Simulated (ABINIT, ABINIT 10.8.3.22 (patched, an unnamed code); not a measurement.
**Ca2H6Os (Fm-3m): one start, several treatments of the self-energy**

How much does the gap of Ca2H6Os (Fm-3m) depend on the approximation to the self-energy?

Calculated with ABINIT 10.8.3.22 (patched build); PBEsol and many-body steps on it, plane waves.

### Step 1. Starting point

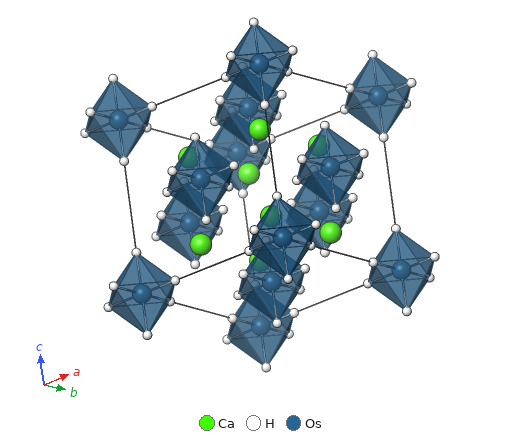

The starting structure, seen from a free direction (calcium green, hydrogen white, osmium blue). This picture shows the conventional cell, with its axes. Some periodic images of atoms are drawn too.

Structure file:

```cif
data_structure
_symmetry_space_group_name_H-M 'P 1'
_symmetry_Int_Tables_number 1
_cell_length_a 5.1121
_cell_length_b 5.1121
_cell_length_c 5.1121
_cell_angle_alpha 60.000
_cell_angle_beta 60.000
_cell_angle_gamma 60.000
_cell_volume 94.47
loop_
_atom_site_label
_atom_site_type_symbol
_atom_site_fract_x
_atom_site_fract_y
_atom_site_fract_z
_atom_site_occupancy
Ca1 Ca 0.25000 0.25000 0.25000 1
Ca2 Ca 0.75000 0.75000 0.75000 1
H3 H 0.76282 0.23718 0.23718 1
H4 H 0.23718 0.76282 0.76282 1
H5 H 0.23718 0.76282 0.23718 1
H6 H 0.76282 0.23718 0.76282 1
H7 H 0.23718 0.23718 0.76282 1
H8 H 0.76282 0.76282 0.23718 1
Os9 Os 0.00000 0.00000 0.00000 1
```

The cell and positions are those that the Materials Project relaxed with its own functionals (PBE, PBE+U or r2SCAN), kept fixed. Spin-orbit coupling is left out unless a step names it.

### Step 2. Empty states on the mesh, 2×2×2 mesh, 190 bands

This step: ABINIT 10.8.3.22 (patched build); DFT, PBEsol, plane waves, norm-conserving pseudopotentials.

The sums over transitions need many empty states on a uniform mesh; this step solves for them.

The input, run.abi:

```
acell 3*1.0 Angstrom
rprim 
  -0.000000000000 3.614821300000 3.614821300000
  3.614821300000 -0.000000000000 3.614821300000
  3.614821300000 3.614821300000 -0.000000000000
ntypat 3
znucl 20 1 76
natom 9
typat 1 1 2 2 2 2 2 2 3
xred 
  0.250000000000 0.250000000000 0.250000000000
  0.750000000000 0.750000000000 0.750000000000
  0.762819760000 0.237180240000 0.237180240000
  0.237180240000 0.762819760000 0.762819760000
  0.237180240000 0.762819760000 0.237180240000
  0.762819760000 0.237180240000 0.762819760000
  0.237180240000 0.237180240000 0.762819760000
  0.762819760000 0.762819760000 0.237180240000
  0.000000000000 0.000000000000 0.000000000000
pp_dirpath "pseudos"
pseudos "Ca.upf, H.upf, Os.upf"
ecut 33
ngkpt 2 2 2
nshiftk 1
shiftk 0 0 0
kptopt 1
chksymbreak 0
iscf -2
irdden 1
istwfk *1
nband 190
nbdbuf 16
tolwfr 1e-09
nstep 60
prtvol 0
indata_prefix "in"
outdata_prefix "out"
tmpdata_prefix "tmp"
```

Launch:

```console
$ abinit run.abi > log
```

Numbers of over 12 decimals in the logs are rounded to 6 here.

Output:

```text
.Version 10.8.3.22 of ABINIT. v10.8.2 released Aug 2026.

 Symmetries : space group Fm -3 m (#225); Bravais cF (face-center cubic)
[... echo of the input left out ...]
== DATASET  1 ==================================================================
-   mpi_nproc: 1, omp_nthreads: -1 (-1 if OMP is not activated)

--- !DatasetInfo
iteration_state: {dtset: 1, }
dimensions: {natom: 9, nkpt: 3, mband: 190, nsppol: 1, nspinor: 1, nspden: 1, mpw: 5817, }
cutoff_energies: {ecut:  33.0, pawecutdg:  -1.0, }
[...]
2.69139    2.69139    2.69139    2.72850    2.72850    2.72850    2.73674    2.73674
   2.73674    2.89049    2.89049    2.89050    2.90652    2.90653    2.90653    2.94158
   2.94176    2.94229    2.96615    2.96661    2.97020    2.97800
 prteigrs : prtvol=0 or 1, do not print more k-points.

== END DATASET(S) ==============================================================
================================================================================

 -outvars: echo values of variables after computation  --------
            nband         190
             nkpt           3
          spgroup         225
 [... the other variables as echoed above ...]

 Calculation completed.
```

Run time: 2 min. Hardware: 1 MPI rank of Arm Neoverse V2, shared host; peak memory 0.13 GiB.

This step gave:

* gap: 2.604 eV
* k of the valence top: 0.5, 0.5, 0
* k of the conduction bottom: 0.5, 0.5, 0
* least direct gap: 2.604 eV
* k points computed: 3
* lowest point of the top converged band, above the valence top: 69.6299 eV

On this mesh the gap is 2.604 eV.

The density comes from a self-consistent run that is not shown.

### Step 3. Screening, 2×2×2 mesh, 83 bands, screening to 114.3 eV

The RPA dielectric matrix is built and inverted for each q.

This step: RPA screening on PBEsol, plane waves, norm-conserving pseudopotentials.

Edit run.abi of step 2 so:

```diff
@@ -27,10 +27,11 @@
 chksymbreak 0
-iscf -2
-irdden 1
 istwfk *1
-nband 190
-nbdbuf 16
-tolwfr 1e-09
-nstep 60
-prtvol 0
+occopt 1
+irdwfk 1
+optdriver 3
+nband 83
+ecuteps 4.2
+inclvkb 2
+awtr 1
+symchi 1
 indata_prefix "in"
```

Launch:

```console
$ abinit run.abi > log
```

Output:

```text
.Version 10.8.3.22 of ABINIT. v10.8.2 released Aug 2026.

 Symmetries : space group Fm -3 m (#225); Bravais cF (face-center cubic)
[... echo of the input left out ...]
== DATASET  1 ==================================================================
-   mpi_nproc: 1, omp_nthreads: -1 (-1 if OMP is not activated)

--- !DatasetInfo
iteration_state: {dtset: 1, }
dimensions: {natom: 9, nkpt: 3, mband: 83, nsppol: 1, nspinor: 1, nspden: 1, mpw: 5817, }
cutoff_energies: {ecut:  33.0, pawecutdg:  -1.0, }
electrons: {nelect:   4.20000000E+01, charge:   0.00000000E+00, occopt:   1.00000000E+00, tsmear:   1.00000000E-02, }

 SCREENING: Calculation of the susceptibility and dielectric matrices

 Based on a program developped by R.W. Godby, V. Olevano, G. Onida, and L. Reining.
 Incorporated in ABINIT by V. Olevano, G.-M. Rignanese, and M. Torrent.
.Using double precision arithmetic ; gwpc =  8

[... cell and pseudopotentials left out ...]
--------------------------------------------------------------------------------

 ==== K-mesh for the wavefunctions ====
 Number of points in the irreducible wedge :     3
[... list of points left out ...]
 Together with 48 symmetry operations and time-reversal symmetry
 yields     8 points in the full Brillouin Zone.

 ==== Q-mesh for the screening function ====
 Number of points in the irreducible wedge :     3
[... list of points left out ...]
 Together with 48 symmetry operations and time-reversal symmetry
 yields     8 points in the full Brillouin Zone.

 setmesh: FFT mesh size selected  =    36x   36x   36
          total number of points  =        46656

 vcoul_init : cutoff-mode = AUXILIARY_FUNCTION
 q-points for optical limit:   1
     1)      0.000010    0.000020    0.000030

- screening: taking advantage of time-reversal symmetry
- Maximum band index for partially occupied states nbvw = 21
- Remaining bands to be divided among processors   nbcw = 62
- Number of bands treated by each node ~62

 Number of electrons calculated from density =   42.0000; Expected =   42.0000
 average of density, n =  0.065881
 r_s =    1.5360
 omega_plasma =   24.7592 [eV]

 calculating chi0 at frequencies [eV] :
  1    0.000000E+00    0.000000E+00
  2    0.000000E+00    2.475921E+01

--------------------------------------------------------------------------------
  q-point number  1        q = ( 0.000000, 0.000000, 0.000000) [r.l.u.]
--------------------------------------------------------------------------------
[... chi0 elements left out ...]
 For q-point:  0.000010 0.000020 0.000030
  dielectric constant =   4.7287
  dielectric constant without local fields =   5.7233

  Average fulfillment of the sum rule on Im[epsilon] for q-point    1 :     53.43  [%]
[... wings left out ...]
  q-point number  2        q = ( 0.500000, 0.000000, 0.000000) [r.l.u.]
--------------------------------------------------------------------------------
[... chi0 elements left out ...]
  Average fulfillment of the sum rule on Im[epsilon] for q-point    2 :     61.84  [%]

 [... 1 further q-points ...]
```

Elapsed: 27 s, on 1 MPI rank; peak memory 0.39 GiB.

Numbers from this step:

```
ε∞ with local fields, on this mesh, along the program's q direction : 4.729
the same without local fields                                       : 5.723
plasma frequency                                                    : 24.76 eV
plane waves in the screening matrix                                 : 259
```

Local fields lower ε∞ by 17 %. On a Γ-centred mesh this coarse the value itself is usually too large, while a short band sum pulls it down.

### Step 4. G0W0, Godby-Needs plasmon pole

The self-energy is evaluated for the states that the input lists, and the levels follow from it, in one-shot runs by the linearised quasiparticle equation.

This step: G0W0 on PBEsol, plane waves, norm-conserving pseudopotentials.

Edit run.abi of step 3 so:

```diff
@@ -30,8 +30,17 @@
 irdwfk 1
-optdriver 3
+optdriver 4
 nband 83
+gwcalctyp 0
+ecutsigx 33
+symsigma 1
+nkptgw 2
+kptgw 
+  0.5000000000 0.5000000000 0.0000000000
+  0.0000000000 0.0000000000 0.0000000000
+bdgw 
+  20 23
+  19 23
 ecuteps 4.2
-inclvkb 2
-awtr 1
-symchi 1
+irdscr 1
+ppmodel 1
 indata_prefix "in"
```

Launch:

```console
$ abinit run.abi > log
```

Output:

```text
.Version 10.8.3.22 of ABINIT. v10.8.2 released Aug 2026.

 Symmetries : space group Fm -3 m (#225); Bravais cF (face-center cubic)
[... echo of the input left out ...]
== DATASET  1 ==================================================================
-   mpi_nproc: 1, omp_nthreads: -1 (-1 if OMP is not activated)

--- !DatasetInfo
iteration_state: {dtset: 1, }
dimensions: {natom: 9, nkpt: 3, mband: 83, nsppol: 1, nspinor: 1, nspden: 1, mpw: 5817, }
cutoff_energies: {ecut:  33.0, pawecutdg:  -1.0, }
electrons: {nelect:   4.20000000E+01, charge:   0.00000000E+00, occopt:   1.00000000E+00, tsmear:   1.00000000E-02, }

 SIGMA: Calculation of the GW corrections

 Based on a program developped by R.W. Godby, V. Olevano, G. Onida, and L. Reining.
 Incorporated in ABINIT by V. Olevano, G.-M. Rignanese, and M. Torrent.
.Using double precision arithmetic ; gwpc =  8

[... cell and pseudopotentials left out ...]
--------------------------------------------------------------------------------

 ==== K-mesh for the wavefunctions ====
 Number of points in the irreducible wedge :     3
[... list of points left out ...]
 Together with 48 symmetry operations and time-reversal symmetry
 yields     8 points in the full Brillouin Zone.

 ==== Q-mesh for screening function ====
 Number of points in the irreducible wedge :     3
[... list of points left out ...]
 Together with 48 symmetry operations and time-reversal symmetry
 yields     8 points in the full Brillouin Zone.

 vcoul_init : cutoff-mode = AUXILIARY_FUNCTION
 q-points for optical limit:   1
     1)      0.000010    0.000020    0.000030
 setmesh: FFT mesh size selected  =    50x   50x   50
          total number of points  =       125000

 Number of electrons calculated from density =   42.0000; Expected =   42.0000
 average of density, n =  0.065881
 r_s =    1.5360
 omega_plasma =   24.7592 [eV]

 === KS Band Gaps ===
  >>>> For spin  1
   Minimum direct gap =   2.6043 [eV], located at k-point      :   0.5000  0.5000  0.0000
   Fundamental gap    =   2.6043 [eV], Top of valence bands at :   0.5000  0.5000  0.0000
                                       Bottom of conduction at :   0.5000  0.5000  0.0000
 SIGMA fundamental parameters:
 PLASMON POLE MODEL  1
 number of plane-waves for SigmaX                 5817
 number of plane-waves for SigmaC and W            259
 number of plane-waves for wavefunctions          5817
 number of bands                                    83
 number of independent spin polarizations            1
 number of spinorial components                      1
 number of k-points in IBZ                           3
 number of q-points in IBZ                           3
 number of symmetry operations                      48
 number of k-points in BZ                            8
 number of q-points in BZ                            8
 number of frequencies for dSigma/dE                 9
 frequency step for dSigma/dE [eV]                0.25
 number of omega for Sigma on real axis              0
 max omega for Sigma on real axis  [eV]           0.00
 zcut for avoiding poles [eV]                     0.10

 EPSILON^-1 parameters (SCR file):
 dimension of the eps^-1 matrix on file            259
 dimension of the eps^-1 matrix used               259
 number of plane-waves for wavefunctions          5817
 number of bands                                    83
 number of q-points in IBZ                           3
 number of frequencies                               2
 number of real frequencies                          1
 number of imag frequencies                          1

 matrix elements of self-energy operator (all in [eV])

 Perturbative Calculation

--- !SelfEnergy_ee
iteration_state: {dtset: 1, }
kpoint     : [   0.500,    0.500,    0.000, ]
spin       : 1
KS_gap     :    2.604
QP_gap     :    3.834
Delta_QP_KS:    1.230
data: !SigmaeeData |
     Band     E0 <VxcDFT>   SigX SigC(E0)      Z dSigC/dE  Sig(E)    E-E0       E
       20   4.616 -17.054 -19.640   3.181   0.799  -0.252 -16.579   0.475   5.091
       21   4.616 -17.054 -19.640   3.181   0.799  -0.252 -16.579   0.475   5.091
       22   7.221 -13.746  -8.661  -3.030   0.829  -0.206 -12.042   1.705   8.925
       23   8.171 -12.329  -6.155  -3.738   0.831  -0.203 -10.304   2.025  10.196

--- !SelfEnergy_ee
iteration_state: {dtset: 1, }
kpoint     : [   0.000,    0.000,    0.000, ]
spin       : 1
KS_gap     :    4.543
QP_gap     :    6.528
Delta_QP_KS:    1.985
data: !SigmaeeData |
     Band     E0 <VxcDFT>   SigX SigC(E0)      Z dSigC/dE  Sig(E)    E-E0       E
       19   4.447 -16.649 -19.388   3.180   0.798  -0.252 -16.297   0.352   4.799
       20   4.447 -16.649 -19.388   3.180   0.798  -0.252 -16.297   0.352   4.799
       21   4.447 -16.649 -19.388   3.180   0.798  -0.252 -16.297   0.352   4.799
       22   8.990 -14.735  -8.063  -3.825   0.821  -0.218 -12.398   2.338  11.327
       23   8.990 -14.735  -8.063  -3.825   0.821  -0.218 -12.398   2.338  11.327

== END DATASET(S) ==============================================================
================================================================================

 -outvars: echo values of variables after computation  --------
           etotal      0.0000000000E+00
            nband          83
             nkpt           3
          spgroup         225
 [... the other variables as echoed above ...]

 Calculation completed.
```

Run time: 11 s. Hardware: 1 MPI rank; peak memory 0.32 GiB.

Numbers from this step:

| Item | Value |
| --- | --- |
| G0W0 gap on the points computed | 3.834 eV |
| starting gap on the mesh | 2.604 eV |
| k of the valence top | 0.5, 0.5, 0 |
| k of the conduction bottom | 0.5, 0.5, 0 |
| Z at the valence top | 0.799 |
| Z at the conduction bottom | 0.829 |
| least direct G0W0 gap on the computed points | 3.834 eV |

The gap on the mesh goes from 2.60 eV to 3.83 eV, a correction of +1.23 eV.

### Step 5. G0W0, von der Linden-Horsch plasmon pole

Edit run.abi of step 4 so:

```diff
@@ -44,3 +44,3 @@
 irdscr 1
-ppmodel 1
+ppmodel 3
 indata_prefix "in"
```

Launch:

```console
$ abinit run.abi > log
```

Output:

```text
.Version 10.8.3.22 of ABINIT. v10.8.2 released Aug 2026.

 Symmetries : space group Fm -3 m (#225); Bravais cF (face-center cubic)
[... echo of the input left out ...]
== DATASET  1 ==================================================================
-   mpi_nproc: 1, omp_nthreads: -1 (-1 if OMP is not activated)

--- !DatasetInfo
iteration_state: {dtset: 1, }
dimensions: {natom: 9, nkpt: 3, mband: 83, nsppol: 1, nspinor: 1, nspden: 1, mpw: 5817, }
cutoff_energies: {ecut:  33.0, pawecutdg:  -1.0, }
electrons: {nelect:   4.20000000E+01, charge:   0.00000000E+00, occopt:   1.00000000E+00, tsmear:   1.00000000E-02, }

 SIGMA: Calculation of the GW corrections

 Based on a program developped by R.W. Godby, V. Olevano, G. Onida, and L. Reining.
 Incorporated in ABINIT by V. Olevano, G.-M. Rignanese, and M. Torrent.
.Using double precision arithmetic ; gwpc =  8

[... cell and pseudopotentials left out ...]
--------------------------------------------------------------------------------

 ==== K-mesh for the wavefunctions ====
 Number of points in the irreducible wedge :     3
[... list of points left out ...]
 Together with 48 symmetry operations and time-reversal symmetry
 yields     8 points in the full Brillouin Zone.

 ==== Q-mesh for screening function ====
 Number of points in the irreducible wedge :     3
[... list of points left out ...]
 Together with 48 symmetry operations and time-reversal symmetry
 yields     8 points in the full Brillouin Zone.

 vcoul_init : cutoff-mode = AUXILIARY_FUNCTION
 q-points for optical limit:   1
     1)      0.000010    0.000020    0.000030
 setmesh: FFT mesh size selected  =    50x   50x   50
          total number of points  =       125000

 Number of electrons calculated from density =   42.0000; Expected =   42.0000
[...]
number of omega for Sigma on real axis              0
 max omega for Sigma on real axis  [eV]           0.00
 zcut for avoiding poles [eV]                     0.10

 EPSILON^-1 parameters (SCR file):
 dimension of the eps^-1 matrix on file            259
 dimension of the eps^-1 matrix used               259
 number of plane-waves for wavefunctions          5817
 number of bands                                    83
 number of q-points in IBZ                           3
 number of frequencies                               2
 number of real frequencies                          1
 number of imag frequencies                          1

 matrix elements of self-energy operator (all in [eV])

 Perturbative Calculation

--- !SelfEnergy_ee
iteration_state: {dtset: 1, }
kpoint     : [   0.500,    0.500,    0.000, ]
spin       : 1
KS_gap     :    2.604
QP_gap     :    3.898
Delta_QP_KS:    1.294
data: !SigmaeeData |
     Band     E0 <VxcDFT>   SigX SigC(E0)      Z dSigC/dE  Sig(E)    E-E0       E
       20   4.616 -17.054 -19.640   3.020   0.860  -0.163 -16.681   0.373   4.990
       21   4.616 -17.054 -19.640   3.020   0.860  -0.163 -16.681   0.373   4.990
       22   7.221 -13.746  -8.661  -3.188   0.879  -0.138 -12.079   1.667   8.888
[...]
--- !SelfEnergy_ee
iteration_state: {dtset: 1, }
kpoint     : [   0.000,    0.000,    0.000, ]
spin       : 1
KS_gap     :    4.543
QP_gap     :    6.743
Delta_QP_KS:    2.200
data: !SigmaeeData |
     Band     E0 <VxcDFT>   SigX SigC(E0)      Z dSigC/dE  Sig(E)    E-E0       E
[...]
22   8.990 -14.735  -8.063  -3.896   0.874  -0.144 -12.308   2.427  11.417
       23   8.990 -14.735  -8.063  -3.896   0.874  -0.144 -12.308   2.427  11.417

== END DATASET(S) ==============================================================
================================================================================

 -outvars: echo values of variables after computation  --------
           etotal      0.0000000000E+00
            nband          83
             nkpt           3
          spgroup         225
 [... the other variables as echoed above ...]

 Calculation completed.
```

It took 6.6 s on 1 MPI rank; peak memory 0.31 GiB.

Numbers from this step:

| Quantity | Value |
| --- | --- |
| G0W0 gap on the points computed | 3.898 eV |
| starting gap on the mesh | 2.604 eV |
| k of the valence top | 0.5, 0.5, 0 |
| k of the conduction bottom | 0.5, 0.5, 0 |
| Z at the valence top | 0.86 |
| Z at the conduction bottom | 0.879 |
| least direct G0W0 gap on the computed points | 3.898 eV |

Against G0W0 in ABINIT (2×2×2 mesh, 83 bands, screening to 114.3 eV, Godby-Needs plasmon pole), the gap moves by +0.064 eV.

### Step 6. G0W0, Engel-Farid plasmon pole

Edit run.abi of step 5 so:

```diff
@@ -44,3 +44,3 @@
 irdscr 1
-ppmodel 3
+ppmodel 4
 indata_prefix "in"
```

Launch:

```console
$ abinit run.abi > log
```

Output:

```text
.Version 10.8.3.22 of ABINIT. v10.8.2 released Aug 2026.

 Symmetries : space group Fm -3 m (#225); Bravais cF (face-center cubic)
[... echo of the input left out ...]
== DATASET  1 ==================================================================
-   mpi_nproc: 1, omp_nthreads: -1 (-1 if OMP is not activated)

--- !DatasetInfo
iteration_state: {dtset: 1, }
dimensions: {natom: 9, nkpt: 3, mband: 83, nsppol: 1, nspinor: 1, nspden: 1, mpw: 5817, }
cutoff_energies: {ecut:  33.0, pawecutdg:  -1.0, }
[...]
Band     E0 <VxcDFT>   SigX SigC(E0)      Z dSigC/dE  Sig(E)    E-E0       E
[...]
22   8.990 -14.735  -8.063  -3.771   0.829  -0.206 -12.329   2.406  11.396
       23   8.990 -14.735  -8.063  -3.771   0.829  -0.206 -12.329   2.406  11.396

== END DATASET(S) ==============================================================
================================================================================

 -outvars: echo values of variables after computation  --------
           etotal      0.0000000000E+00
            nband          83
             nkpt           3
          spgroup         225
 [... the other variables as echoed above ...]

 Calculation completed.
```

Elapsed: 6.6 s, on 1 MPI rank; peak memory 0.31 GiB.

This step gave:

```
G0W0 gap on the points computed              : 3.874 eV
starting gap on the mesh                     : 2.604 eV
k of the valence top                         : 0.5, 0.5, 0
k of the conduction bottom                   : 0.5, 0.5, 0
least direct G0W0 gap on the computed points : 3.874 eV
```

Against G0W0 in ABINIT (2×2×2 mesh, 83 bands, screening to 114.3 eV, Godby-Needs plasmon pole), the gap moves by +0.040 eV.

(Part 1 of 2 ends here.)

[Paths, hosts, dates, memory and timing lines, banners, echoed tables and standing remarks are left out of the program output.]

[Logs are printed without paths, hosts, clocks, repeated set-up lines and the standing remarks that a program may print on its own settings, such as how far it seeks lower states.]

[Runs of the session that timed out or met a known fault of the program may be left out.]

[Hosts, paths, dates, database ids (printed as entryN), source tags and the programs' standing remarks are cut or masked in the printed files.]

[G0W0 gaps are taken among the corrected bands and points alone; a level outside them can change the order at an edge.]

[Where the unnamed code stands beside ABINIT at settings called matched, ABINIT's density can come from a denser mesh and the files from another edition; pairs whose starting gaps differed by over 0.03 eV were left out, so agreement reads better than it is.]
